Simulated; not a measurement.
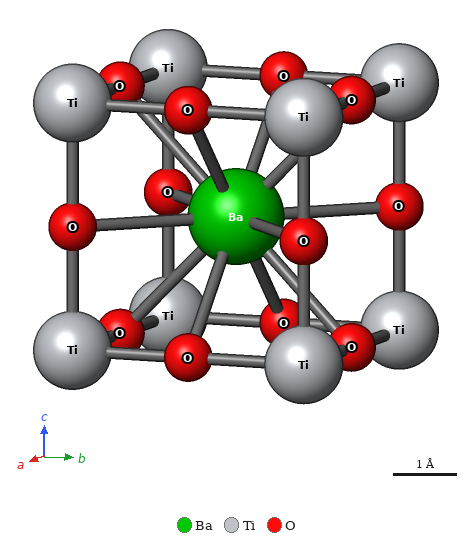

*The starting structure (ball-and-stick view of the cell of the calculation, seen slightly off an axis).*

**Geometry relaxation, with input and output: BaTiO₃**

System: BaTiO₃ (5 atoms in the cell).
Method: DFT PBE, scalar-relativistic, plane waves, PAW, no spin polarisation.

The structure derives from an entry of the Crystallography Open Database.

Input:
```yaml
crystal:
  lattice:
    - [4.0192481791, 0.0, 0.0]
    - [0.0, 4.0192481791, 0.0]
    - [0.0, 0.0, 4.0192481791]
  atoms:
    - { symbol: Ba, position: [0.5, 0.5, 0.5] }
    - { symbol: Ti, position: [0.0, 0.0, 0.0] }
    - { symbol: O, position: [0.5, 0.0, 0.0] }
    - { symbol: O, position: [0.0, 0.5, 0.0] }
    - { symbol: O, position: [0.0, 0.0, 0.5] }
basis:
  ecutwfc: 420
kpoints:
  mp_grid: { grid: [8, 8, 8] }
hamiltonian:
  xc: pbe
scf:
  occupations: { method: fixed }
output:
  forces: true
  stress: true
  eigenvalues: true
relax:
  adjacent_minimum: "off"
  f_tol: 0.001
  max_steps: 60
  cell: { stress_tol: 0.01 }
```

Command:
```bash
dft run input.yaml --threads 2 --pin off --max-ram 5120MiB --backend cpu --events-out ev --progress --plain --runs-dir out
```

The program's output:
```
Engine: dft, x86_64-unknown-linux-gnu
Pseudopotentials: kind: paw
Pseudopotential: Ba, paw, valence charge 10, recommended cutoff 420 eV (normal), Ba.paw
Pseudopotential: Ti, paw, valence charge 12, recommended cutoff 420 eV (normal), Ti.paw
Pseudopotential: O, paw, valence charge 6, recommended cutoff 420 eV (normal), O.paw
Functional definition: PBE
  parameter kappa = 0.804
  parameter beta = 0.06672455060314922
  exchange = pbe_x(kappa = kappa, mu = beta*pi^2/3)
  correlation = pbe_c(beta = beta)
Crystal: 5 atoms, lattice volume = 64.928 Å³
Basis set: ecut = 420 eV, 1309 PW (Γ), exchange–correlation on 54×54×54 points (8 copies of the dense FFT grid, shifted against one another)
Bands: 25, of which v1, the nominal top of the filled ones, is band 20 counted from 1 (19 counted from 0)
Symmetry: 48 space group operations
Space group: Pm-3m (ITA 221), of the structure as read, at distance tolerance 4.0e-5 Å
k-points: 35 of 512
Non-local potential: Ba, projectors of the file, l = 0: 3, l = 1: 2, l = 2: 2, l = 3: 2
Non-local potential: Ti, projectors of the file, l = 0: 3, l = 1: 2, l = 2: 3, l = 3: 1
Non-local potential: O, projectors of the file, l = 0: 2, l = 1: 2, l = 2: 1
PAW form: soft (Blöchl's): semilocal exchange-correlation on the pseudo side does not see the compensation charge
PAW one-centre angular grid: Ba, 194 points (default); XC on 64 Gauss nodes
PAW one-centre angular grid: Ti, 590 points (default); XC on 64 Gauss nodes
PAW one-centre angular grid: O, 110 points (default); XC on 64 Gauss nodes
Initial density: superposition of atomic densities (neutral atoms: chi_scale 0, normalization atom), corrected by the library's trained network
Initial wavefunctions: pseudopotential atomic-orbital guess
Functional: x = pbe(κ = 0.804, μ = 0.2195149727645171), c = pbe(β = 0.06672455060314922)
SCF iter   1: F=—  HF=-10159.565255 eV  |F-HF|=—  |Δ(HF+E_count)|=         —  Δρ=1.56e-3  dr2=8.30e-4  ethr=1.77e-3  ⟨swp⟩=4.4  Hψ=3692  notcnv=0  defer=71
preconditioner: auto → Resta (q_TF=auto, 2.517 Å⁻¹)  ε∞=5.9  [insulator: Δε(μ)=1.770 eV  Ē_g=11.746 eV  n_scr=18 (ndim 8)  ℏωp=26.1 eV  f_vac=0.000  ε∞_Penn≈5.9]
SCF iter   2: F=—  HF=-10159.565535 eV  |F-HF|=—  |Δ(HF+E_count)|=   2.80e-4  Δρ=9.12e-4  dr2=3.02e-4  ethr=2.08e-6  ⟨swp⟩=2.0  Hψ=1924  notcnv=0  defer=94
SCF iter   3: F=—  HF=-10159.565585 eV  |F-HF|=—  |Δ(HF+E_count)|=   4.99e-5  Δρ=4.57e-4  dr2=5.17e-5  ethr=7.55e-7  ⟨swp⟩=2.0  Hψ=1234  notcnv=0  defer=96
SCF iter   4: F=—  HF=-10159.566436 eV  |F-HF|=—  |Δ(HF+E_count)|=   8.51e-4  Δρ=1.46e-4  dr2=6.96e-6  ethr=1.29e-7  ⟨swp⟩=2.8  Hψ=1579  notcnv=0  defer=62
SCF iter   5: F=—  HF=-10159.566443 eV  |F-HF|=—  |Δ(HF+E_count)|=   7.57e-6  Δρ=3.01e-5  dr2=6.63e-7  ethr=1.74e-8  ⟨swp⟩=2.1  Hψ=1239  notcnv=0  defer=64
SCF iter   6: F=-10159.566444 eV  HF=-10159.566444 eV  |F-HF|=6.42e-9  |Δ(HF+E_count)|=   4.25e-7  Δρ=4.49e-6  dr2=1.04e-8  ethr=2.50e-10  ⟨swp⟩=9.4  Hψ=5674  notcnv=0
SCF 1 converged in 6 iterations: F = -10159.566444 eV  dr2 = 1.04e-8
  greatest PAW one-centre occupation: 0.999 electrons in one spin orbital (limit 2), on the Ti atom at site 1 (counted from 0), in its partial waves of l = 0
relax step   1: F+E_penalty+E_count = -10159.56644369 eV  Δ(F+E_penalty+E_count) = +0.000e0 eV  max|allowed force component| = 8.145e-30 eV/Å  Δτ_max = 0.0000 Å  P = +0.002 GPa  Ω = 64.928 Å³  (6 SCF iters, dr2 threshold 1.00e-7 eV, accepted)
Initial density: handed on by an earlier stage of this run
Initial wavefunctions: pseudopotential atomic-orbital guess (no wavefunctions were taken with the density)
iter 1 solved again at ethr=1.64e-8 eV; its pass at ethr=3.10e-3 eV (dr2=6.57e-6 eV) is discarded
SCF iter   1: F=—  HF=-10159.565654 eV  |F-HF|=—  |Δ(HF+E_count)|=         —  Δρ=2.84e-5  dr2=2.82e-7  ethr=1.64e-8  ⟨swp⟩=3.5  Hψ=6270  notcnv=0  defer=96
preconditioner: auto → Resta (q_TF=auto, 2.517 Å⁻¹)  ε∞=5.9  [insulator: Δε(μ)=1.784 eV  Ē_g=11.764 eV  n_scr=18 (ndim 8)  ℏωp=26.1 eV  f_vac=0.000  ε∞_Penn≈5.9]
SCF iter   2: F=—  HF=-10159.566444 eV  |F-HF|=—  |Δ(HF+E_count)|=   7.90e-4  Δρ=2.81e-5  dr2=5.26e-7  ethr=7.05e-10  ⟨swp⟩=2.9  Hψ=1763  notcnv=0  defer=68
SCF iter   3: F=—  HF=-10159.566444 eV  |F-HF|=—  |Δ(HF+E_count)|=   7.27e-8  Δρ=1.13e-5  dr2=5.81e-8  ethr=7.05e-10  ⟨swp⟩=2.2  Hψ=1121  notcnv=0  defer=69
SCF iter   4: F=—  HF=-10159.566444 eV  |F-HF|=—  |Δ(HF+E_count)|=  9.06e-10  Δρ=6.83e-6  dr2=1.75e-8  ethr=1.45e-10  ⟨swp⟩=1.5  Hψ=872  notcnv=0  defer=69
SCF iter   5: F=—  HF=-10159.566444 eV  |F-HF|=—  |Δ(HF+E_count)|=   4.08e-9  Δρ=2.90e-7  dr2=5.30e-11  ethr=4.36e-11  ⟨swp⟩=2.3  Hψ=1312  notcnv=0  defer=69
SCF iter   6: F=—  HF=-10159.566444 eV  |F-HF|=—  |Δ(HF+E_count)|=  4.73e-11  Δρ=5.74e-7  dr2=1.33e-10  ethr=1.00e-12  ⟨swp⟩=2.4  Hψ=1376  notcnv=0  defer=69
SCF iter   7: F=—  HF=-10159.566444 eV  |F-HF|=—  |Δ(HF+E_count)|=  5.46e-12  Δρ=2.54e-7  dr2=2.39e-11  ethr=1.00e-12  ⟨swp⟩=1.0  Hψ=840  notcnv=0  defer=69
SCF iter   8: F=—  HF=-10159.566444 eV  |F-HF|=—  |Δ(HF+E_count)|=  3.64e-12  Δρ=1.33e-7  dr2=6.48e-12  ethr=1.00e-12  ⟨swp⟩=1.0  Hψ=840  notcnv=0  defer=69
SCF iter   9: F=-10159.566444 eV  HF=-10159.566444 eV  |F-HF|=3.64e-12  |Δ(HF+E_count)|=  1.82e-12  Δρ=4.74e-8  dr2=8.16e-13  ethr=1.00e-12  ⟨swp⟩=11.2  Hψ=5222  notcnv=0
SCF 2 converged in 9 iterations: F = -10159.566444 eV  dr2 = 8.16e-13
relax step   2: F+E_penalty+E_count = -10159.56644369 eV  Δ(F+E_penalty+E_count) = -3.394e-9 eV  max|allowed force component| = 1.026e-29 eV/Å  Δτ_max = 0.0000 Å  P = +0.002 GPa  Ω = 64.928 Å³  stress off target by 2.16e-3 GPa  SCF on the basis re-selected at this cell (its energy is not comparable with the rows above)  (9 SCF iters)
```

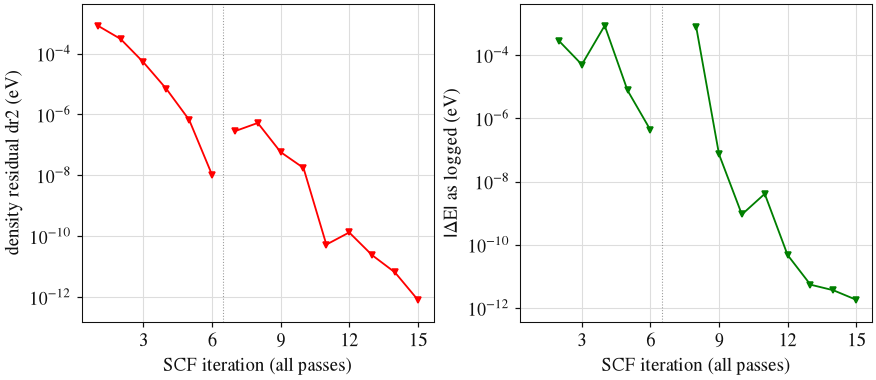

*Convergence of the self-consistent field: density residual dr2 and size of the energy change against the SCF iteration. The dotted lines part the SCF passes of the relaxation: geometry steps, rejected trials and re-solves on a re-selected basis.*

The passes take 6 and 9 iterations.

```
basis re-selected at this cell: Δ(F+E_penalty+E_count) = -3.394e-9 eV, ΔP = +0.000 GPa vs the last step (what re-selecting the basis moved, of the pressure what is left beyond the Pulay correction that the steps carried, after the strain that the cell walked since its last selection, with what the two solves' SCF thresholds leave and, on support functions, any second-order correction that the steps lacked; it is no measure of the basis error at this ecutwfc). This SCF's stress stands 2.16e-3 GPa from its target on what of the cell is left free (relax.cell.stress_tol is 1.00e-2 GPa) and its largest allowed force component is 1.03e-29 eV/Å (relax.f_tol is 1.00e-3 eV/Å): within both
SCF converged after 9 iterations
Free energy (F): -10159.566444 eV
Harris-Foulkes:  -10159.566444 eV  (|F-HF|=3.64e-12)
Internal energy: -10159.566444 eV  (E = F + TS)
E sigma→0 (E₀):  -10159.566444 eV
Fermi energy:    10.127386 eV
--- Per-component energies (eV) ---
  E_band       = -147.417525
  E_kinetic    = 968.483868
  E_local      = -2108.763350  (includes V_loc(G=0)·N_el)
  E_nonlocal   = 203.316046
  E_hartree    = 821.862526
  E_xc         = -491.133831
  E_vxc        = -545.683910  (∫ρ·V_xc dr)
  E_paw        = -6744.222840  (= ΣΔE_a)
  E_vpaw       = -308.502578  (= ΣTr[D̂ρ^β])
  E_aug_tail   = 0.007357  (compensation charges beyond the density's cutoff)
  E_ewald      = -2809.116220
  E_smearing   = -0.000000  (= −TS)
  E_closure    = 0.000000  (closes the sum)
  Σ components = -10159.566444   (vs F -10159.566444, Δ=0.00e0)
--- Forces (eV/Å), atoms counted from 1 ---
  atom   1  Ba     0.00000000     0.00000000     0.00000000
  atom   2  Ti    -0.00000000     0.00000000    -0.00000000
  atom   3  O     -0.00000000    -0.00000000     0.00000000
  atom   4  O      0.00000000    -0.00000000     0.00000000
  atom   5  O      0.00000000     0.00000000     0.00000000
  max |Σ_I F_I| component: 1.71e-29 eV/Å
--- Stress (GPa, compression-positive) ---
        0.002159      -0.000000       0.000000
        0.000000       0.002159       0.000000
        0.000000       0.000000       0.002159
  P = ⅓ Tr σ = 0.0022 GPa (0.022 kbar)
--- Band table (eV; the first three rows and the last of 35) ---
  k-point 0: bands = ["-46.4719", "-22.6852", "-22.6852", "-22.6852", "-14.5375", "-6.6870", "-6.0153", "-6.0153", "0.2728", "0.2728", "0.2728", "7.8600", "7.8600", "7.8600", "9.0384", "9.0384", "9.0384", "10.0087", "10.0087", "10.0087", "11.9117", "11.9117", "11.9117", "14.0107", "14.0107"]
  k-point 1: bands = ["-46.4718", "-22.6923", "-22.6849", "-22.6849", "-14.5212", "-6.6926", "-6.0107", "-6.0048", "0.2959", "0.2959", "0.3311", "7.6087", "7.8213", "7.8213", "8.8714", "8.8714", "8.9139", "9.6220", "9.8962", "9.8962", "11.9293", "12.2182", "12.2182", "14.0114", "14.4341"]
  k-point 2: bands = ["-46.4715", "-22.7094", "-22.6842", "-22.6842", "-14.4813", "-6.7501", "-5.9997", "-5.9270", "0.3532", "0.3532", "0.4703", "7.0124", "7.6922", "7.6922", "8.5732", "8.5732", "8.6404", "8.9367", "9.6878", "9.6878", "11.9724", "12.8396", "12.8396", "14.0130", "15.2017"]
  k-point 34: bands = ["-46.4696", "-22.7280", "-22.7280", "-22.7280", "-14.2866", "-5.7919", "-5.7919", "-5.7919", "-0.4171", "-0.4171", "-0.4171", "5.7104", "6.3653", "6.3653", "7.7851", "7.7851", "7.7851", "10.1274", "10.1274", "10.1274", "14.2584", "14.2584", "14.2584", "16.9078", "16.9078"]
--- Relaxed structure (1 steps of the walk, 1 accepted, 1 SCFs on fresh bases) ---
  F+E_penalty+E_count = -10159.56644369 eV   max|allowed force component| = 1.026e-29 eV/Å   (the final SCF, on the basis selected at the relaxed cell)
  cell:  # Å, volume = 64.9284 Å³
    - [4.0192481791, 0.0, 0.0]
    - [0.0, 4.0192481791, 0.0]
    - [0.0, 0.0, 4.0192481791]
  atoms:
    - { symbol: Ba, position: [0.5, 0.5, 0.5] }
    - { symbol: Ti, position: [0.0, 0.0, 0.0] }
    - { symbol: O, position: [0.5, 0.0, 0.0] }
    - { symbol: O, position: [0.0, 0.5, 0.0] }
    - { symbol: O, position: [0.0, 0.0, 0.5] }
```

Trajectory as extended XYZ (Å, eV, eV/Å), 2 frames, from step=1 to step=2:
```
5
Lattice="4.0192 0.0000 0.0000 0.0000 4.0192 0.0000 0.0000 0.0000 4.0192" Properties=species:S:1:pos:R:3:forces:R:3 step=1 energy=-10159.56644 pressure_GPa=0.00
Ba    2.0096    2.0096    2.0096    0.0000   0.0000   0.0000
Ti    0.0000    0.0000    0.0000    0.0000   0.0000   0.0000
O     2.0096    0.0000    0.0000    0.0000   0.0000   0.0000
O     0.0000    2.0096    0.0000    0.0000   0.0000   0.0000
O     0.0000    0.0000    2.0096    0.0000   0.0000   0.0000
5
Lattice="4.0192 0.0000 0.0000 0.0000 4.0192 0.0000 0.0000 0.0000 4.0192" Properties=species:S:1:pos:R:3:forces:R:3 step=2 energy=-10159.56644 pressure_GPa=0.00
Ba    2.0096    2.0096    2.0096    0.0000   0.0000   0.0000
Ti    0.0000    0.0000    0.0000    0.0000   0.0000   0.0000
O     2.0096    0.0000    0.0000    0.0000   0.0000   0.0000
O     0.0000    2.0096    0.0000    0.0000   0.0000   0.0000
O     0.0000    0.0000    2.0096    0.0000   0.0000   0.0000
```

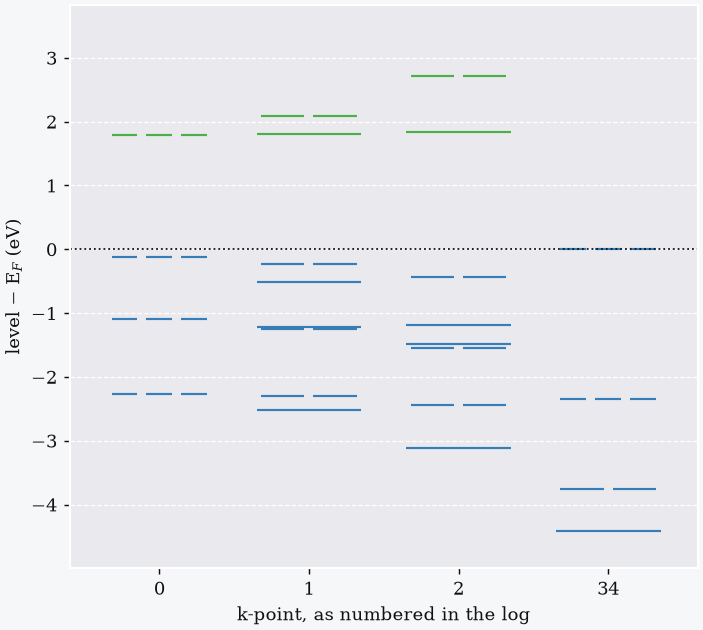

*Kohn–Sham levels near the Fermi level (dotted) at the few k-points that the log prints; levels within 0.02 eV of each other stand side by side.*

Among these points the highest filled and lowest empty levels are 1.78 eV apart, which is the gap on the mesh.

Results in brief:

```tsv
quantity	value
outcome	converged
space group (tolerance 0.01 Å)	Pm-3m (221)
electrons treated	40
free energy	−10159.5664 eV
Fermi energy	10.127 eV
gap on the k-point mesh	1.78 eV
pressure	0.00 GPa
final volume	64.93 Å³
largest force (length of the vector) at the end	under 0.001 eV/Å
final cell	a = 4.019 Å, b = 4.019 Å, c = 4.019 Å, α = 90.00°, β = 90.00°, γ = 90.00°
hardware	2 threads of Intel Xeon @ 2.50GHz (Skylake/Cascade Lake), 189 GiB of memory available, shared host
wall time	7.9 s (CPU time 14 s)
peak memory	0.42 GiB
```
